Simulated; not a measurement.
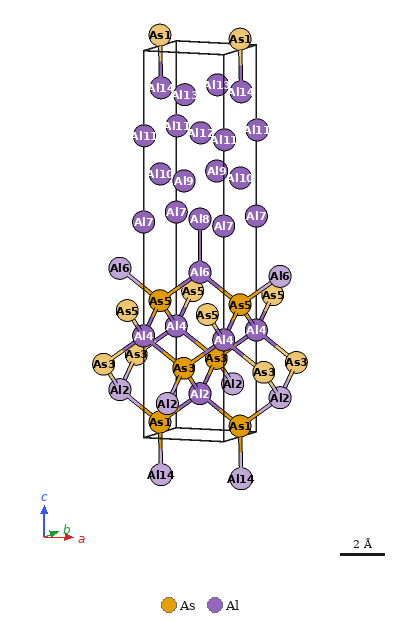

The input geometry (ball-and-stick view of the cell of the calculation, seen slightly off an axis; neighbours outside the cell are drawn fainter; atoms are numbered from 1 in the order of the input). An atom can appear more than once, as a periodic image.

**Geometry relaxation, with input and output: Al11As3 (part 1 of 3)**

- system: Al11As3 (interface cell, 14 atoms in the cell)
- method: DFT PBEsol, scalar-relativistic, plane waves, PAW, no spin polarisation

The structure derives from an entry of the Crystallography Open Database. It belongs to a series of runs on one base structure; here: film shifted by (0.5, 0.5) in the plane. Figures and captions count atoms from 1; the log counts them from 0 in places.

## Output
```
Engine: dft, x86_64-unknown-linux-gnu
Pseudopotentials: kind: paw
Pseudopotential: As, paw, valence charge 15, recommended cutoff 420 eV (normal), As.paw
Pseudopotential: Al, paw, valence charge 3, recommended cutoff 420 eV (normal), Al.paw
Functional definition: PBEsol
  exchange = pbesol_x
  correlation = pbesol_c
Crystal: 14 atoms, lattice volume = 291.258 Å³
Basis set: ecut = 420 eV, 5685 PW (Γ), exchange–correlation on 54×54×250 points (8 copies of the dense FFT grid, shifted against one another)
Bands: 53, of which v1, the nominal top of the filled ones, is band 39 counted from 1 (38 counted from 0)
Symmetry: 2 space group operations
Space group: Pm (ITA 6), of the structure as read, at distance tolerance 6.6e-5 Å
k-points: 50 of 162 (time reversal used)
Non-local potential: As, projectors of the file, l = 0: 2, l = 1: 2, l = 2: 3, l = 3: 1
Non-local potential: Al, projectors of the file, l = 0: 2, l = 1: 2, l = 2: 1
PAW form: soft (Blöchl's): semilocal exchange-correlation on the pseudo side does not see the compensation charge
PAW frozen core: As, regenerated for the run's functional, and the local potential with it (the file was generated under x = pbe(κ = 0.804, μ = 0.2195149727645171), c = pbe(β = 0.06672455060314922))
PAW frozen core: Al, regenerated for the run's functional, and the local potential with it (the file was generated under x = pbe(κ = 0.804, μ = 0.2195149727645171), c = pbe(β = 0.06672455060314922))
PAW one-centre angular grid: As, 590 points (default); XC on 64 Gauss nodes
PAW one-centre angular grid: Al, 110 points (default); XC on 64 Gauss nodes
Initial density: superposition of atomic densities (neutral atoms: chi_scale 0, normalization atom), corrected by the library's trained network
Initial wavefunctions: pseudopotential atomic-orbital guess
Functional: x = pbesol(κ = 0.804, μ = 0.12345679012345678), c = pbesol(β = 0.046)
SCF iter   1: F=—  HF=-20208.646862 eV  |F-HF|=—  |Δ(HF+E_count)|=         —  Δρ=2.28e-3  dr2=5.66e-2  ethr=1.77e-3  ⟨swp⟩=8.2  Hψ=11913  notcnv=0  defer=16
preconditioner: auto → Kerker (q_TF=auto, 2.190 Å⁻¹)  [metal: Δε(μ)=0.001 eV  Ē_g=7.095 eV  σ=0.100 eV  W_gap=0.00  n_scr=48 (ndim 8)  ℏωp=15.1 eV  f_vac=0.000  D(μ)=5.90/eV (n_scr^D=38)]
SCF iter   2: F=—  HF=-20208.641093 eV  |F-HF|=—  |Δ(HF+E_count)|=   5.77e-3  Δρ=1.40e-3  dr2=2.61e-2  ethr=7.26e-5  ⟨swp⟩=1.1  Hψ=3057  notcnv=0  defer=22
SCF iter   3: F=—  HF=-20208.638404 eV  |F-HF|=—  |Δ(HF+E_count)|=   2.69e-3  Δρ=3.88e-4  dr2=7.22e-3  ethr=3.35e-5  ⟨swp⟩=1.8  Hψ=2681  notcnv=0  defer=22
SCF iter   4: F=—  HF=-20208.638142 eV  |F-HF|=—  |Δ(HF+E_count)|=   2.62e-4  Δρ=2.11e-4  dr2=2.95e-3  ethr=9.26e-6  ⟨swp⟩=2.0  Hψ=3355  notcnv=0  defer=22
SCF iter   5: F=—  HF=-20208.638013 eV  |F-HF|=—  |Δ(HF+E_count)|=   1.29e-4  Δρ=1.24e-4  dr2=4.68e-4  ethr=3.78e-6  ⟨swp⟩=2.0  Hψ=2571  notcnv=0  defer=22
SCF iter   6: F=—  HF=-20208.637918 eV  |F-HF|=—  |Δ(HF+E_count)|=   9.58e-5  Δρ=7.00e-5  dr2=6.96e-5  ethr=6.00e-7  ⟨swp⟩=2.0  Hψ=3920  notcnv=0  defer=22
SCF iter   7: F=—  HF=-20208.637975 eV  |F-HF|=—  |Δ(HF+E_count)|=   5.70e-5  Δρ=2.88e-5  dr2=1.45e-5  ethr=8.93e-8  ⟨swp⟩=2.0  Hψ=4263  notcnv=0  defer=23
SCF iter   8: F=—  HF=-20208.637970 eV  |F-HF|=—  |Δ(HF+E_count)|=   4.61e-6  Δρ=1.36e-5  dr2=1.33e-6  ethr=1.85e-8  ⟨swp⟩=2.0  Hψ=4164  notcnv=0  defer=23
SCF iter   9: F=—  HF=-20208.637970 eV  |F-HF|=—  |Δ(HF+E_count)|=   9.17e-8  Δρ=3.51e-6  dr2=1.16e-7  ethr=1.70e-9  ⟨swp⟩=2.0  Hψ=3870  notcnv=0  defer=23
SCF iter  10: F=-20208.637970 eV  HF=-20208.637970 eV  |F-HF|=1.01e-8  |Δ(HF+E_count)|=   8.80e-9  Δρ=9.28e-7  dr2=1.27e-8  ethr=1.28e-10  ⟨swp⟩=15.6  Hψ=17613  notcnv=0
SCF 1 converged in 10 iterations: F = -20208.637970 eV  dr2 = 1.27e-8
  greatest PAW one-centre occupation: 0.999 electrons in one spin orbital (limit 2), on the As atom at site 0 (counted from 0), in its partial waves of l = 2
relax step   1: F+E_penalty+E_count = -20208.63796997 eV  Δ(F+E_penalty+E_count) = +0.000e0 eV  max|allowed force component| = 4.834e-1 eV/Å  Δτ_max = 0.0000 Å  P = -1.310 GPa  Ω = 291.258 Å³  fix = [a, b, alpha, beta, gamma]  reactions: a -1.972, b -2.053 GPa; beta +0.135 GPa/rad  (10 SCF iters, dr2 threshold 1.00e-7 eV, accepted)
Crystal: 14 atoms, lattice volume = 290.287 Å³
Basis set: ecut = 420 eV, 5661 PW (Γ), exchange–correlation on 54×54×250 points (8 copies of the dense FFT grid, shifted against one another)
Initial density: handed on by an earlier stage of this run
Initial wavefunctions: those handed on with the density
iter 1 solved again at ethr=5.37e-4 eV; its pass at ethr=3.10e-3 eV (dr2=4.19e-1 eV) is discarded
SCF iter   1: F=—  HF=-20208.764711 eV  |F-HF|=—  |Δ(HF+E_count)|=         —  Δρ=3.48e-3  dr2=3.69e-1  ethr=5.37e-4  ⟨swp⟩=1.5  Hψ=12927  notcnv=0
preconditioner: auto → Kerker (q_TF=auto, 2.192 Å⁻¹)  [metal: Δε(μ)=0.044 eV  Ē_g=7.102 eV  σ=0.100 eV  W_gap=0.24  n_scr=48 (ndim 8)  ℏωp=15.1 eV  f_vac=0.000  D(μ)=4.00/eV (n_scr^D=12)]
SCF iter   2: F=—  HF=-20208.746027 eV  |F-HF|=—  |Δ(HF+E_count)|=   1.87e-2  Δρ=1.92e-3  dr2=1.10e-1  ethr=4.73e-4  ⟨swp⟩=1.0  Hψ=2650  notcnv=0
SCF iter   3: F=—  HF=-20208.738276 eV  |F-HF|=—  |Δ(HF+E_count)|=   7.75e-3  Δρ=4.43e-4  dr2=8.25e-3  ethr=1.41e-4  ⟨swp⟩=1.0  Hψ=2651  notcnv=0
SCF iter   4: F=—  HF=-20208.737545 eV  |F-HF|=—  |Δ(HF+E_count)|=   7.30e-4  Δρ=2.28e-4  dr2=2.09e-3  ethr=1.06e-5  ⟨swp⟩=2.0  Hψ=3732  notcnv=0
SCF iter   5: F=—  HF=-20208.737383 eV  |F-HF|=—  |Δ(HF+E_count)|=   1.62e-4  Δρ=1.02e-4  dr2=8.26e-4  ethr=2.68e-6  ⟨swp⟩=1.0  Hψ=2650  notcnv=0
SCF iter   6: F=—  HF=-20208.737342 eV  |F-HF|=—  |Δ(HF+E_count)|=   4.15e-5  Δρ=4.13e-5  dr2=5.48e-5  ethr=1.06e-6  ⟨swp⟩=1.0  Hψ=2650  notcnv=0
SCF iter   7: F=—  HF=-20208.737337 eV  |F-HF|=—  |Δ(HF+E_count)|=   4.76e-6  Δρ=1.99e-5  dr2=7.86e-6  ethr=7.03e-8  ⟨swp⟩=2.1  Hψ=4416  notcnv=0
SCF iter   8: F=—  HF=-20208.737335 eV  |F-HF|=—  |Δ(HF+E_count)|=   2.21e-6  Δρ=1.10e-5  dr2=2.18e-6  ethr=1.79e-9  ⟨swp⟩=14.7  Hψ=23275  notcnv=0
SCF iter   9: F=-20208.737334 eV  HF=-20208.737335 eV  |F-HF|=1.45e-7  |Δ(HF+E_count)|=   2.46e-7  Δρ=3.69e-6  dr2=2.02e-7  ethr=1.79e-9  ⟨swp⟩=8.5  Hψ=16653  notcnv=0
the search or the solves at the SCF's close seem to have found levels that the self-consistency loop had missed (the run counts 1). By its estimate they hold under 1e-12 electrons; where the run keeps them, the occupations were computed again with them
SCF 2 converged in 9 iterations: F = -20208.737334 eV  dr2 = 2.02e-7
relax step   2: F+E_penalty+E_count = -20208.73733439 eV  Δ(F+E_penalty+E_count) = -9.936e-2 eV  max|allowed force component| = 1.519e-1 eV/Å  Δτ_max = 0.1309 Å  P = -1.580 GPa  Ω = 290.287 Å³  energy of the carried Pulay correction = +2.465e-4 eV  fix = [a, b, alpha, beta, gamma]  reactions: a -2.194, b -2.362 GPa; beta +0.113 GPa/rad  (9 SCF iters, dr2 threshold 1.40e-6 eV, accepted)
[... from here on the SCF iterations and repeated set-up lines of each step are left out, up to the last step ...]
SCF 3 converged in 7 iterations: F = -20208.754480 eV  dr2 = 1.23e-6
relax step   3: F+E_penalty+E_count = -20208.75447998 eV  Δ(F+E_penalty+E_count) = -1.715e-2 eV  max|allowed force component| = 8.540e-2 eV/Å  Δτ_max = 0.1029 Å  P = -1.465 GPa  Ω = 288.581 Å³  energy of the carried Pulay correction = +6.821e-4 eV  fix = [a, b, alpha, beta, gamma]  reactions: a -2.133, b -2.250 GPa; beta +0.068 GPa/rad  (7 SCF iters, dr2 threshold 1.40e-6 eV, accepted)
SCF 4 converged in 10 iterations: F = -20208.803269 eV  dr2 = 1.53e-7
relax step   4: F+E_penalty+E_count = -20208.80326924 eV  Δ(F+E_penalty+E_count) = -4.879e-2 eV  max|allowed force component| = 2.141e-1 eV/Å  Δτ_max = 0.2000 Å  P = -1.261 GPa  Ω = 285.620 Å³  energy of the carried Pulay correction = +1.444e-3 eV  fix = [a, b, alpha, beta, gamma]  reactions: a -1.927, b -1.889 GPa; beta -0.501 GPa/rad  (10 SCF iters, dr2 threshold 4.56e-7 eV, accepted)
SCF 5 converged in 8 iterations: F = -20208.954639 eV  dr2 = 3.51e-7
relax step   5: F+E_penalty+E_count = -20208.95463942 eV  Δ(F+E_penalty+E_count) = -1.514e-1 eV  max|allowed force component| = 3.707e-1 eV/Å  Δτ_max = 0.2000 Å  P = -1.265 GPa  Ω = 284.060 Å³  energy of the carried Pulay correction = +1.848e-3 eV  fix = [a, b, alpha, beta, gamma]  reactions: a -1.871, b -2.011 GPa; beta -0.807 GPa/rad  (8 SCF iters, dr2 threshold 1.40e-6 eV, accepted)
SCF 6 converged in 9 iterations: F = -20209.179029 eV  dr2 = 1.69e-7
relax step   6: F+E_penalty+E_count = -20209.17902863 eV  Δ(F+E_penalty+E_count) = -2.244e-1 eV  max|allowed force component| = 4.992e-1 eV/Å  Δτ_max = 0.1897 Å  P = -1.262 GPa  Ω = 282.203 Å³  energy of the carried Pulay correction = +2.333e-3 eV  fix = [a, b, alpha, beta, gamma]  reactions: a -1.686, b -2.189 GPa; beta -0.801 GPa/rad  (9 SCF iters, dr2 threshold 1.40e-6 eV, accepted)
SCF 7 converged in 8 iterations: F = -20209.388634 eV  dr2 = 6.93e-7
relax step   7: F+E_penalty+E_count = -20209.38863359 eV  Δ(F+E_penalty+E_count) = -2.096e-1 eV  max|allowed force component| = 4.479e-1 eV/Å  Δτ_max = 0.1419 Å  P = -1.310 GPa  Ω = 280.868 Å³  energy of the carried Pulay correction = +2.683e-3 eV  fix = [a, b, alpha, beta, gamma]  reactions: a -1.595, b -2.195 GPa; beta -0.654 GPa/rad  (8 SCF iters, dr2 threshold 1.40e-6 eV, accepted)
SCF 8 converged in 8 iterations: F = -20209.575052 eV  dr2 = 1.37e-6
relax step   8: F+E_penalty+E_count = -20209.57505182 eV  Δ(F+E_penalty+E_count) = -1.864e-1 eV  max|allowed force component| = 1.497e-1 eV/Å  Δτ_max = 0.1947 Å  P = -1.246 GPa  Ω = 279.096 Å³  energy of the carried Pulay correction = +3.150e-3 eV  fix = [a, b, alpha, beta, gamma]  reactions: a -1.574, b -1.736 GPa; beta -0.561 GPa/rad  (8 SCF iters, dr2 threshold 1.40e-6 eV, accepted)
SCF 9 converged in 9 iterations: F = -20209.719424 eV  dr2 = 4.04e-7
relax step   9: F+E_penalty+E_count = -20209.71942433 eV  Δ(F+E_penalty+E_count) = -1.444e-1 eV  max|allowed force component| = 1.291e-1 eV/Å  Δτ_max = 0.2000 Å  P = -0.824 GPa  Ω = 275.991 Å³  energy of the carried Pulay correction = +3.977e-3 eV  fix = [a, b, alpha, beta, gamma]  reactions: a -1.113, b -1.095 GPa; beta -0.634 GPa/rad  (9 SCF iters, dr2 threshold 1.40e-6 eV, accepted)
SCF 10 converged in 9 iterations: F = -20209.783022 eV  dr2 = 3.27e-7
relax step  10: F+E_penalty+E_count = -20209.78302250 eV  Δ(F+E_penalty+E_count) = -6.360e-2 eV  max|allowed force component| = 9.614e-2 eV/Å  Δτ_max = 0.2000 Å  P = -0.430 GPa  Ω = 274.018 Å³  energy of the carried Pulay correction = +4.506e-3 eV  fix = [a, b, alpha, beta, gamma]  reactions: a -0.623, b -0.372 GPa; beta -0.392 GPa/rad  (9 SCF iters, dr2 threshold 1.04e-6 eV, accepted)
SCF 11 converged in 9 iterations: F = -20209.748494 eV  dr2 = 2.79e-7
relax step  11: F+E_penalty+E_count = -20209.74849411 eV  Δ(F+E_penalty+E_count) = +3.453e-2 eV  max|allowed force component| = 5.039e-1 eV/Å  Δτ_max = 0.1973 Å  P = +0.361 GPa  Ω = 271.459 Å³  energy of the carried Pulay correction = +5.199e-3 eV  fix = [a, b, alpha, beta, gamma]  (9 SCF iters, dr2 threshold 5.78e-7 eV, rejected (line search))
SCF 12 converged in 12 iterations: F = -20209.791400 eV  dr2 = 5.89e-10
relax step  12: F+E_penalty+E_count = -20209.79140028 eV  Δ(F+E_penalty+E_count) = -8.378e-3 eV  max|allowed force component| = 5.440e-2 eV/Å  Δτ_max = 0.0775 Å  P = -0.110 GPa  Ω = 272.787 Å³  energy of the carried Pulay correction = +4.838e-3 eV  fix = [a, b, alpha, beta, gamma]  reactions: a -0.222, b -0.159 GPa; beta -0.140 GPa/rad  (12 SCF iters, accepted)
SCF 13 converged in 7 iterations: F = -20209.791522 eV  dr2 = 1.46e-8
relax step  13: F+E_penalty+E_count = -20209.79152150 eV  Δ(F+E_penalty+E_count) = -1.212e-4 eV  max|allowed force component| = 5.742e-2 eV/Å  Δτ_max = 0.0138 Å  P = -0.072 GPa  Ω = 272.661 Å³  energy of the carried Pulay correction = +4.872e-3 eV  fix = [a, b, alpha, beta, gamma]  reactions: a -0.174, b -0.126 GPa; beta -0.097 GPa/rad  (7 SCF iters, dr2 threshold 1.85e-7 eV, accepted)
SCF 14 converged in 8 iterations: F = -20209.791622 eV  dr2 = 6.83e-8
relax step  14: F+E_penalty+E_count = -20209.79162196 eV  Δ(F+E_penalty+E_count) = -1.005e-4 eV  max|allowed force component| = 6.266e-2 eV/Å  Δτ_max = 0.0309 Å  P = -0.084 GPa  Ω = 272.718 Å³  energy of the carried Pulay correction = +4.857e-3 eV  fix = [a, b, alpha, beta, gamma]  reactions: a -0.181, b -0.107 GPa; beta -0.014 GPa/rad  (8 SCF iters, dr2 threshold 2.06e-7 eV, accepted)
SCF 15 converged in 7 iterations: F = -20209.792509 eV  dr2 = 2.08e-7
relax step  15: F+E_penalty+E_count = -20209.79250854 eV  Δ(F+E_penalty+E_count) = -8.866e-4 eV  max|allowed force component| = 2.912e-3 eV/Å  Δτ_max = 0.0112 Å  P = -0.133 GPa  Ω = 272.866 Å³  energy of the carried Pulay correction = +4.817e-3 eV  fix = [a, b, alpha, beta, gamma]  reactions: a -0.241, b -0.158 GPa; beta -0.010 GPa/rad  (7 SCF iters, dr2 threshold 2.45e-7 eV, accepted)
Basis set: ecut = 420 eV, 5297 PW (Γ), exchange–correlation on 54×54×240 points (8 copies of the dense FFT grid, shifted against one another)
Initial wavefunctions: pseudopotential atomic-orbital guess (no wavefunctions were taken with the density)
iter 1 solved again at ethr=6.42e-7 eV; its pass at ethr=3.10e-3 eV (dr2=5.01e-4 eV) is discarded
SCF iter   1: F=—  HF=-20209.789925 eV  |F-HF|=—  |Δ(HF+E_count)|=         —  Δρ=3.63e-5  dr2=7.48e-7  ethr=6.42e-7  ⟨swp⟩=2.9  Hψ=17479  notcnv=0
eigensolver tolerance schedule: the retry pair's looser diagonalisation over-reported the residual by 668.95 of it (diagonalisation noise at 0.16 of the residual, at the tolerance the schedule requests for it); recorded, not acted on — ethr = c·dr2/N_el stays at c = 1.0e-1
preconditioner: auto → Kerker (q_TF=auto, 2.214 Å⁻¹)  [metal: Δε(μ)=0.015 eV  Ē_g=7.369 eV  σ=0.100 eV  W_gap=0.08  n_scr=46 (ndim 8)  ℏωp=15.6 eV  f_vac=0.000  D(μ)=5.66/eV (n_scr^D=38)]
SCF iter   2: F=—  HF=-20209.789931 eV  |F-HF|=—  |Δ(HF+E_count)|=   6.17e-6  Δρ=2.05e-5  dr2=3.57e-7  ethr=9.59e-10  ⟨swp⟩=2.5  Hψ=4675  notcnv=0
SCF iter   3: F=—  HF=-20209.789931 eV  |F-HF|=—  |Δ(HF+E_count)|=   3.62e-7  Δρ=7.33e-6  dr2=9.85e-8  ethr=4.58e-10  ⟨swp⟩=2.0  Hψ=3831  notcnv=0
SCF iter   4: F=—  HF=-20209.789931 eV  |F-HF|=—  |Δ(HF+E_count)|=   2.86e-8  Δρ=1.13e-6  dr2=2.85e-8  ethr=1.26e-10  ⟨swp⟩=2.8  Hψ=4607  notcnv=0
SCF iter   5: F=—  HF=-20209.789931 eV  |F-HF|=—  |Δ(HF+E_count)|=   1.10e-9  Δρ=5.12e-7  dr2=7.81e-9  ethr=3.66e-11  ⟨swp⟩=2.4  Hψ=4111  notcnv=0
SCF iter   6: F=—  HF=-20209.789931 eV  |F-HF|=—  |Δ(HF+E_count)|=  7.75e-10  Δρ=2.28e-7  dr2=1.40e-9  ethr=1.00e-11  ⟨swp⟩=2.0  Hψ=2900  notcnv=0
SCF iter   7: F=-20209.789931 eV  HF=-20209.789931 eV  |F-HF|=9.46e-11  |Δ(HF+E_count)|=  2.00e-10  Δρ=1.07e-7  dr2=1.07e-10  ethr=1.62e-12  ⟨swp⟩=8.7  Hψ=12832  notcnv=0
SCF 16 converged in 7 iterations: F = -20209.789931 eV  dr2 = 1.07e-10
relax step  16: F+E_penalty+E_count = -20209.78993131 eV  Δ(F+E_penalty+E_count) = +2.577e-3 eV  max|allowed force component| = 2.836e-3 eV/Å  Δτ_max = 0.0000 Å  P = -0.151 GPa  Ω = 272.866 Å³  fix = [a, b, alpha, beta, gamma]  reactions: a -0.254, b -0.170 GPa; beta -0.010 GPa/rad  stress off target by 3.02e-2 GPa on what of the cell is left free  SCF on the basis re-selected at this cell (its energy is not comparable with the rows above)  (7 SCF iters)
```

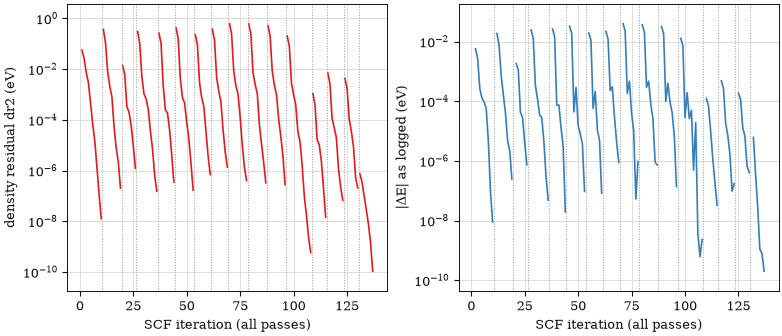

Convergence of the self-consistent field: density residual dr2 and size of the energy change against the SCF iteration. The dotted lines part the SCF passes of the relaxation: geometry steps, rejected trials and re-solves on a re-selected basis. The 16 passes take 7 to 12 iterations each, 137 in all.

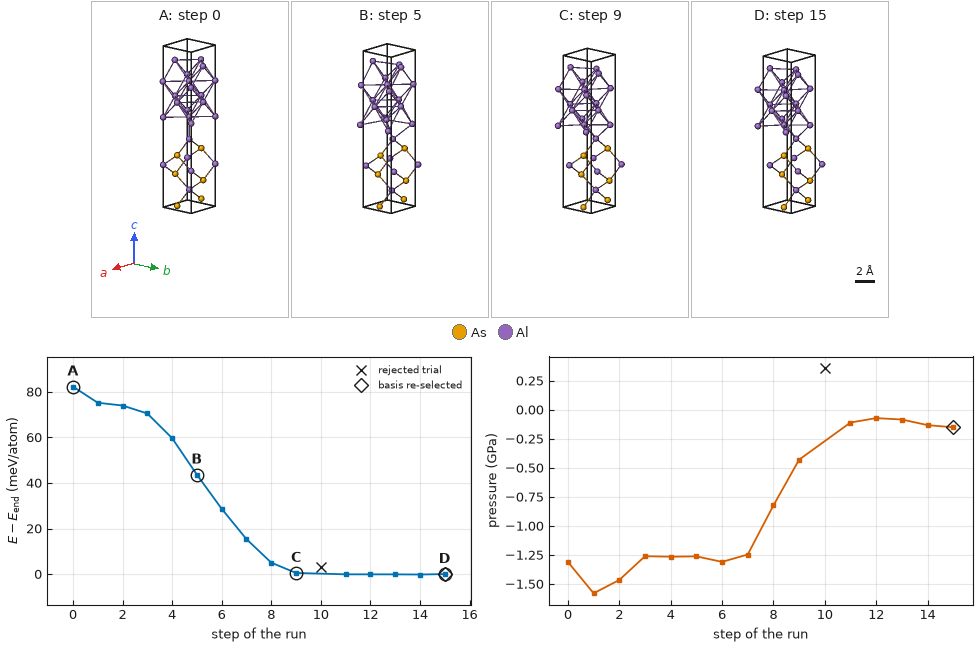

Frames of the relaxation (ball-and-stick view of the cell of the calculation, seen at an oblique angle) above the curves, on which the letters mark them (the first geometry is step 0 here and step 1 in the log).

Timing: the PBEsol cell relaxation behind this (14 atoms in its input) took 5.9 min of wall time on 2 threads of Intel Xeon 6975P-C (Granite Rapids), with a peak memory of 0.96 GiB. The command was `dft run input.yaml --threads 2 --pin off --max-ram 5120MiB --backend cpu --events-out ev --progress --plain --runs-dir out`. The host was shared, and the program was a development build.
